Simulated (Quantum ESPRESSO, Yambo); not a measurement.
# TlCl (Fm-3m): G0W0 with Yambo, start to end, part 3 of 3

How does a plane-wave GW calculation on TlCl (Fm-3m) run from the first input to the gap?

Quantum ESPRESSO 7.5 and Yambo 5.3.0; LDA and many-body steps on it, plane waves. Known limits of the many-body steps: not at the basis limit; exchange with frozen shells missing; no spin-orbit coupling.

So far. Step 3 (Bands along the symmetry lines): The gap is 2.175 eV, as in the run before at this level. Step 4 (Empty states on the mesh, 4×4×4 mesh, 438 bands): On this mesh the gap is 2.175 eV.

**6. Screening and self-energy, 4×4×4 mesh, 438 bands, screening to 217.7 eV**

Now the one-shot GW correction: screening in the RPA, then the self-energy of the levels asked for.

This step: G0W0 on LDA, plane waves, norm-conserving pseudopotentials.

gw3.in

```
HF_and_locXC
gw0
dyson
ppa
em1d
rim_cut
RandQpts= 1000000
RandGvec= 1 RL
EXXRLvcs= 54 Ry
VXCRLvcs= 216 Ry
Chimod= "HARTREE"
% BndsRnXp
 1 | 438 |
%
NGsBlkXp= 16 Ry
% LongDrXp
 1 | 1 | 1 |
%
% GbndRnge
 1 | 438 |
%
DysSolver= "n"
ExtendOut
PPAPntXp= 27.21138 eV
% QPkrange
 3 | 3 | 9 | 12 |
 1 | 1 | 9 | 12 |
%
```

Run with:

```bash
OMP_NUM_THREADS=1 mpirun -n 4 yambo -F gw3.in -J gw3 -C gw3 > gw3.log
```

Output:

```text
 Yambo, version 5.3.0

 [02] CORE Variables Setup
 =========================

  [... cell, symmetries and grids as in the set-up ...]

  [02.05] Energies & Occupations
  ==============================

  [X] === General ===
  [X] Electronic Temperature                        :  0.000000  0.000000 [eV K]
  [X] Bosonic    Temperature                        :  0.000000  0.000000 [eV K]
  [X] Finite Temperature mode                       : no
  [X] El. density                                   :  0.29965E+24 [cm-3]
  [X] Fermi Level                                   :  3.521173 [eV]

  [X] === Gaps and Widths ===
  [X] Conduction Band Min                           :  2.175479 [eV]
  [X] Valence Band Max                              :  0.000000 [eV]
  [X] Filled Bands                                  :  10
  [X] Empty Bands                                   :    11   438
  [X] Direct Gap                                    :  2.175479 [eV]
  [X] Direct Gap localized at k                     :  3
  [X] Indirect Gap                                  :  2.175479 [eV]
  [X] Indirect Gap between kpts                     :  3  3
  [X] Last valence band width                       :  2.271194 [eV]
  [X] 1st conduction band width                     :  4.579423 [eV]

 [03] Transferred momenta grid and indexing
 ==========================================

 IBZ Q-points                                      :   8
 BZ  Q-points                                      :   64

 K/Q-points units:
 rlu = crystal or reduced units; cc = cartesian coordinates; iku = interal k-units

 Q [1]          [rlu]:  0.000000  0.000000  0.000000
 Q [2]          [rlu]:  0.27021E-17  0.27021E-17  0.25000
 Q [3]          [rlu]: -0.54041E-17 -0.54041E-17 -0.50000
 Q [4]          [rlu]:  0.65930E-17  0.25000      0.25000
 Q [5]          [rlu]:  0.15700E-16  0.25000      0.50000
 Q [6]          [rlu]: -0.54041E-17  0.25000     -0.25000
 Q [7]          [rlu]: -0.13186E-16 -0.50000     -0.50000
 Q [8]          [rlu]:  0.250000 -0.500000 -0.250000

 [04] Coloumb potential Random Integration (RIM)
 ===============================================

  [04.01] RIM initialization
  ==========================

  * Diagonal components only detected *

  8 x (sBL volume)        :  0.068839 [a.u.]
  sBZ random points       :  1000000
  Points outside the sBZ  :   7996195
  RL volume               :  0.550715 [a.u.]
  Integrated volume       :  0.550977 [a.u.]

  [04.02] RIM integrals
  =====================

  Gamma point sphere radius             :  0.074341 [a.u.]
  Points outside the sphere             :   799659
  [Int_sBZ(q=0) 1/q^2]*(Vol_sBZ)^(-1/3) =:  7.764404
                                 should be <:  7.795600

  Summary of Coulomb integrals for non-metallic bands |Q|[au] RIM/Bare

  Q [1] 0.100000E-4 0.995998 * Q [2] 0.223592 1.064860
  Q [4] 0.258182 1.063169 * Q [6] 0.365124 1.026099
  Q [5] 0.428146 1.019144 * Q [3] 0.447184 1.017217
  Q [7] 0.516364 1.014132 * Q [8] 0.577312 1.010980

 [05] Dipoles
 ============

  [05.01] Setup: observables and procedures
  =========================================

 [06] Dynamic Dielectric Matrix (PPA)
 ====================================

 [WR./gw3//ndb.pp]---------------------------------------------------------------
  Brillouin Zone Q/K grids (IBZ/BZ)                :    8   64    8   64
  RL vectors                                       :   3719 [WF]
  Coulomb cutoff potential                         : none
  Electronic Temperature                           :  0.000000 [K]
  Bosonic    Temperature                           :  0.000000 [K]
  PPA    diel. fun.  energies                      : Slater exchange(X)+Perdew & Wang(C)
  wavefunctions                                    : Slater exchange(X)+Perdew & Wang(C)
  Global Gauge                                     : length
  X matrix size                                    :   537
  X band range                                     :     1   438
  X e/h energy range                               : -1.000000 -1.000000 [eV]
  X Time ordering                                  : R
  X Hxc Kernel                                     : HARTREE
  X Drude frequency                                :  0.000000  0.000000
  X poles                                          :  100.0000 [o/o]
  RL vectors in the sum                            :   3719
  [r,Vnl] included                                 : yes
  Field direction                                  :  0.577350E-5  0.577350E-5  0.577350E-5
  BZ energy Double Grid                            : no
  BZ energy DbGd points                            : 0
  BZ Q point size factor                           : -1.000000
  X Optical Averaged directions                    : none

 [07] Local Exchange-Correlation + Non-Local Fock
 ================================================

 [VXC] Plane waves :  24045
 [EXS] Plane waves :  3071

 QP @ state[ 1 ] K range:  1  1
 QP @ state[ 1 ] b range:   9  12
 QP @ state[ 2 ] K range:  3  3
 QP @ state[ 2 ] b range:   9  12

 [xc] Functional : Slater exchange(X)+Perdew & Wang(C)
 [xc] LIBXC used to calculate xc functional
  PP Number of Atomic Species                      :  2
  NLCC RL compoments                               :  24045
  PP Number of Atomic Species                      :  2
  NLCC RL compoments                               :  24045

 [xc] E_xc :  -9.372665 [Ha]
      E_xc :  -18.74533 [Ry]

  Local XC kind (lXC) : Slater exchange(X)+Perdew & Wang(C)
  Non-Local XC kind (nlXC) : Hartree-Fock

  Corrections @ K [1] :  [eV]
 <9|nlXC|9> = -18.07756 -0.29281E-17 <9|lXC|9> = -13.66538  0.94224E-25
 <10|nlXC|10> = -18.07765  0.54133E-17 <10|lXC|10> = -13.66538 -0.14161E-15
 <11|nlXC|11> = -6.272672  0.12388E-17 <11|lXC|11> = -10.42818  0.19026E-21
 <12|nlXC|12> = -6.272458  0.11440E-17 <12|lXC|12> = -10.42818  0.15373E-21

  Corrections @ K [3] :  [eV]
 <9|nlXC|9> = -18.20892  0.18910E-16 <9|lXC|9> = -13.99080 -0.26553E-16
 <10|nlXC|10> = -17.13786  0.55406E-17 <10|lXC|10> = -14.38755  0.94410E-16
 <11|nlXC|11> = -5.118275 -0.36744E-17 <11|lXC|11> = -8.435000  0.47204E-16
 <12|nlXC|12> = -5.793239  0.25428E-17 <12|lXC|12> = -9.488837 -0.76707E-16

 [08] Dyson equation: Newton solver
 ==================================

  [08.01] G0W0 (W PPA)
  ====================

  [  GW  ] Bands range     :     1   438
  [GW/PPA] G damping       :  0.100000 [eV]

  QP @ state[ 1 ] K range:  1  1
  QP @ state[ 1 ] b range:   9  12
  QP @ state[ 2 ] K range:  3  3
  QP @ state[ 2 ] b range:   9  12

   Sc/G bands                                       :     1   438
   Sc/G damping                                     :  0.100000 ev
   Sc bands terminator                              : no
   Sx RL components                                 :  3071

   QP @ state[ 1 ] K range                          :  1  1
   QP @ state[ 1 ] b range                          :   9  12
   QP @ state[ 2 ] K range                          :  3  3
   QP @ state[ 2 ] b range                          :   9  12
   GF energies kind                                 : Slater exchange(X)+Perdew & Wang(C)
   GF WF`s kind                                     : Slater exchange(X)+Perdew & Wang(C)
   Xs energies kind                                 : Slater exchange(X)+Perdew & Wang(C)
   Xs WF`s kind                                     : Slater exchange(X)+Perdew & Wang(C)

 [11] Game Over & Game summary
```

Hardware: 4 MPI ranks of Arm Neoverse V1, shared host.

Numbers from this step:

```
G0W0 gap on the points computed              : 4.069 eV
starting gap on the mesh                     : 2.175 eV
k of the valence top                         : 0, 0, -0.5
k of the conduction bottom                   : 0, 0, -0.5
least direct G0W0 gap on the computed points : 4.069 eV
Z at the valence top                         : 0.7987
Z at the conduction bottom                   : 0.8388
```

The gap on the mesh goes from 2.18 eV to 4.07 eV, a correction of +1.89 eV.

Limits: finite bands, cutoff and mesh; exchange with frozen shells missing; no spin-orbit coupling. v1 is the top filled band, c1 the lowest empty one. Levels before and after the correction, in eV, zero at the valence-band top of each column:

```csv
,conduction bottom,valence top
Kohn-Sham,2.18,0.00
G0W0,4.07,0.00
```

```csv
,level,energy (eV)
Kohn-Sham,(0 0 -0.5) v2,-1.622
Kohn-Sham,(0 0 -0.5) v1,0.000
Kohn-Sham,(0 0 -0.5) c1,2.175
Kohn-Sham,(0 0 -0.5) c2,4.595
G0W0,(0 0 -0.5) v2,-1.629
G0W0,(0 0 -0.5) v1,0.000
G0W0,(0 0 -0.5) c1,4.069
G0W0,(0 0 -0.5) c2,6.648
```

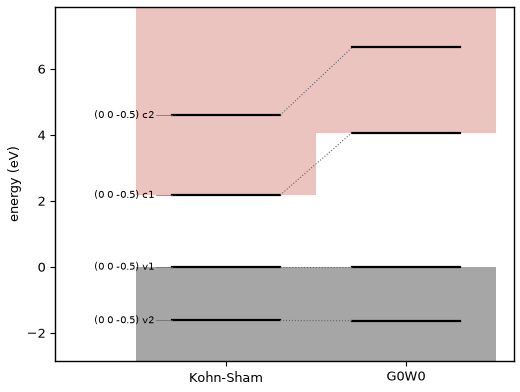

Levels before and after the correction. Shaded: valence and conduction bands.

**7. Where the time went**

Times are wall times on the hardware named with each run, good to a factor of about two.

```csv
step,time,memory (GiB)
ground state,4.8 s,0.24
bands along the symmetry lines,5.2 s,0.22
empty states on the mesh,55 s,0.74
```

**8. Outcome**

| Property | Result |
| --- | --- |
| LDA gap | 2.18 eV, direct |
| G0W0 gap on the mesh | 4.07 eV |
| GW settings | 4×4×4 mesh, 438 bands, screening to 217.7 eV, Godby-Needs plasmon pole |
| known limits | not at the basis limit; exchange with frozen shells missing; no spin-orbit coupling |

In words: G0W0 moves the gap on the mesh from 2.18 eV to 4.07 eV (+1.89 eV), with Z of 0.80 and 0.84 at the edges. Only 2 of the mesh's irreducible points were corrected, so a valley elsewhere could overtake. The dearest step here is «screening and self-energy». Bands and cutoff are finite, so the gap is not at the basis limit. The miss can reach some tenths of an eV and take either sign; the mesh is an error of its own. In the G0W0 run levels were corrected at 2 k points alone, so a gap called «on the mesh» is the least over those, and an edge elsewhere would be missed. Where an edge is built on 6p states of lead, bismuth or thallium, scalar-relativistic gaps usually stand too wide, by a few tenths to over one eV. The norm-conserving file of at least one element keeps a d shell over frozen s and p shells of the same row. Exchange with those shells is missing from the self-energy, an error of 0.3 to 0.9 eV in cases checked, whose sign depends on which edge lies on those atoms. The many-body steps are scalar-relativistic: spin-orbit coupling is not in them.

[Paths, hosts, dates, memory and timing lines, banners, echoed tables and standing remarks are left out of the program output.]

[Logs are printed without paths, hosts, clocks, repeated set-up lines and the standing remarks that a program may print on its own settings, such as how far it seeks lower states.]

[Runs of the session that timed out or met a known fault of the program may be left out.]

[Hosts, paths, dates, database ids (printed as entryN), source tags and the programs' standing remarks are cut or masked in the printed files.]
